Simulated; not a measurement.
# Relaxation around Cd on the Ra site in RaF₂

Cd on the Ra site in RaF₂, a crystal with space group Fm3̄m: charge state −1, in a supercell of 48 atoms whose total spin moment was set to 1 μB. The atoms were relaxed with PBEsol.

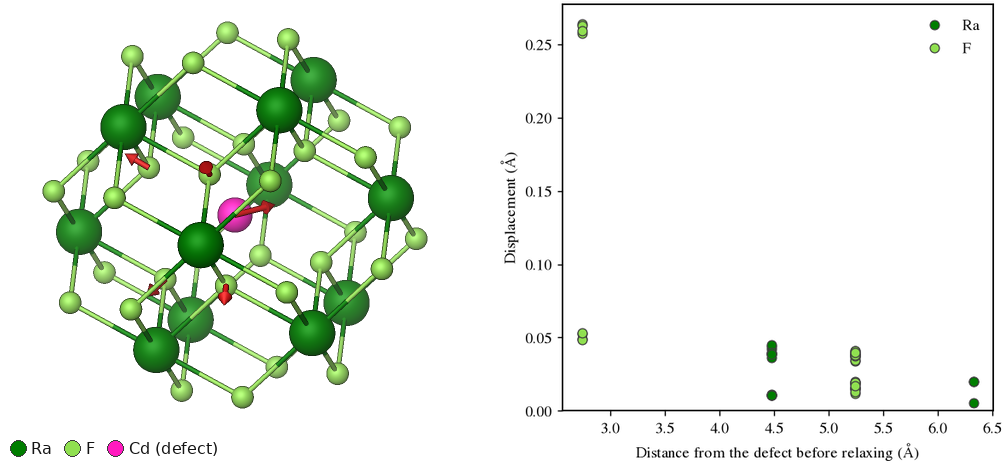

Left: the surroundings of the defect before relaxing, with arrows 3 times as long as the displacements. Right: how far each other atom moves.

The nearest neighbours of the Cd atom are eight F. Some of them move toward it and others away: F from 2.74 Å to 2.49–3.28 Å. Cd itself leaves the site's centre by 0.45 Å. The largest displacement of another atom is 0.26 Å; beyond 5.5 Å, half the shortest distance between a defect and its periodic image, no atom moves by more than 0.02 Å.

Cost of the run (relaxation of atoms, PBEsol, spin-polarised, Ra15CdF32, 48 atoms, charge -1, k-mesh 1×1×1, cutoff 420 eV): 4.5 min of wall time on 4 threads of Arm Neoverse V2, shared host.
